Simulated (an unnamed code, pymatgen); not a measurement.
# The cell of ZnCu₂SnS₄ by eight functionals, against the measured one

ZnCu₂SnS₄, tetragonal, space group I4̄ (No. 82), a = 5.434 Å and c = 10.850 Å, as measured (doi:10.1021/ic202569q). The cell and the atoms were relaxed at zero pressure with eight functionals in the unnamed code.

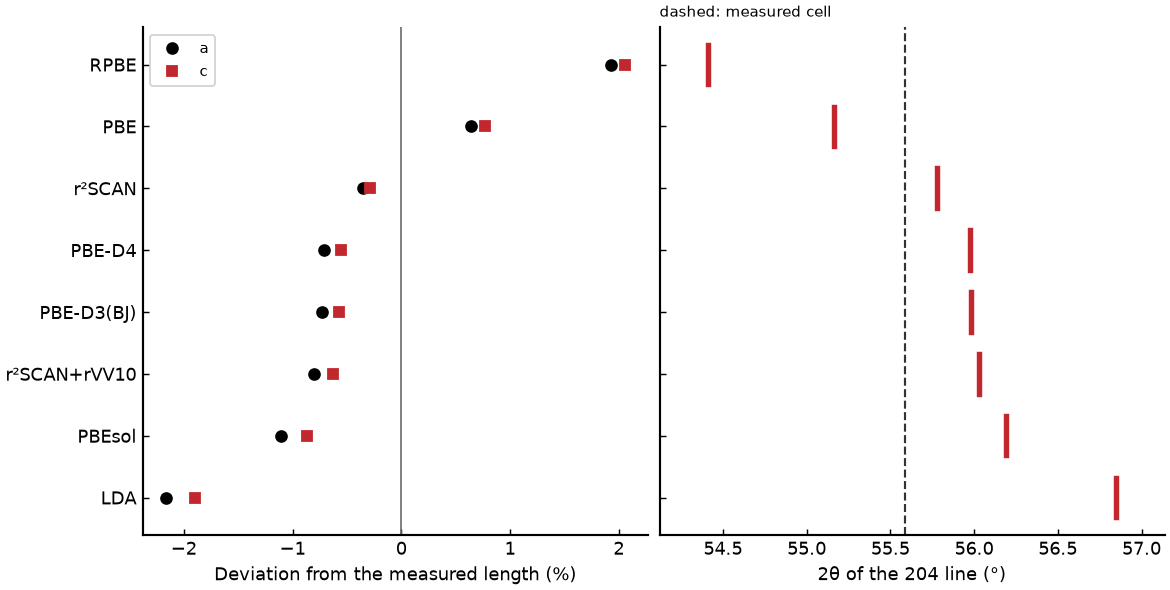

r²SCAN comes closest to the measured volume (−1.0 %); LDA gives the smallest cell (−6.1 %) and RPBE the largest (+6.0 %). LDA, PBEsol and PBE follow in their usual order: LDA binds most strongly, PBE least. The dispersion correction in PBE-D3(BJ) makes the cell's volume 4.0 % smaller than with PBE alone. In a powder pattern that matters: with Co Kα radiation (1.7903 Å) the (204) line stands at 55.59° for the measured cell and between 54.41° and 56.85° for the computed ones. The computed cells leave out thermal expansion and zero-point motion, which usually make a real cell slightly larger; it was measured at 293 K.

| functional | a (Å) | c (Å) | volume (%) |
| --- | --- | --- | --- |
| measured | 5.434 | 10.850 |  |
| LDA | 5.316 | 10.644 | −6.1 |
| PBEsol | 5.374 | 10.756 | −3.0 |
| r²SCAN+rVV10 | 5.390 | 10.781 | −2.2 |
| PBE-D3(BJ) | 5.395 | 10.788 | −2.0 |
| PBE-D4 | 5.396 | 10.789 | −2.0 |
| r²SCAN | 5.415 | 10.819 | −1.0 |
| PBE | 5.469 | 10.934 | +2.1 |
| RPBE | 5.539 | 11.073 | +6.0 |

Run times and hardware (ZnCu2SnS4), all on 4 threads of Arm Neoverse V1, shared host:

| program | run | level | atoms | k-mesh | cutoff | wall time |
| --- | --- | --- | --- | --- | --- | --- |
| pymatgen | X-ray powder pattern | – | – | – | – | 2 s |
| unnamed code | cell relaxation | PBE, spin-polarised | 8 | 7×7×7 | 420 eV | 3.2 min |
| unnamed code | cell relaxation | LDA, spin-polarised | 8 | 7×7×7 | 420 eV | 2.9 min |
| unnamed code | cell relaxation | PBEsol, spin-polarised | 8 | 7×7×7 | 420 eV | 2.8 min |
| unnamed code | cell relaxation | PBE-D3(BJ), spin-polarised | 8 | 7×7×7 | 420 eV | 2.8 min |
| unnamed code | cell relaxation | PBE-D4, spin-polarised | 8 | 7×7×7 | 420 eV | 2.8 min |
| unnamed code | cell relaxation | RPBE, spin-polarised | 8 | 7×7×7 | 420 eV | 3 min |
| unnamed code | cell relaxation | r2SCAN, spin-polarised | 8 | 7×7×7 | 500 eV | 4.8 min |
| unnamed code | cell relaxation | r2SCAN+rVV10, spin-polarised | 8 | 7×7×7 | 500 eV | 6.7 min |
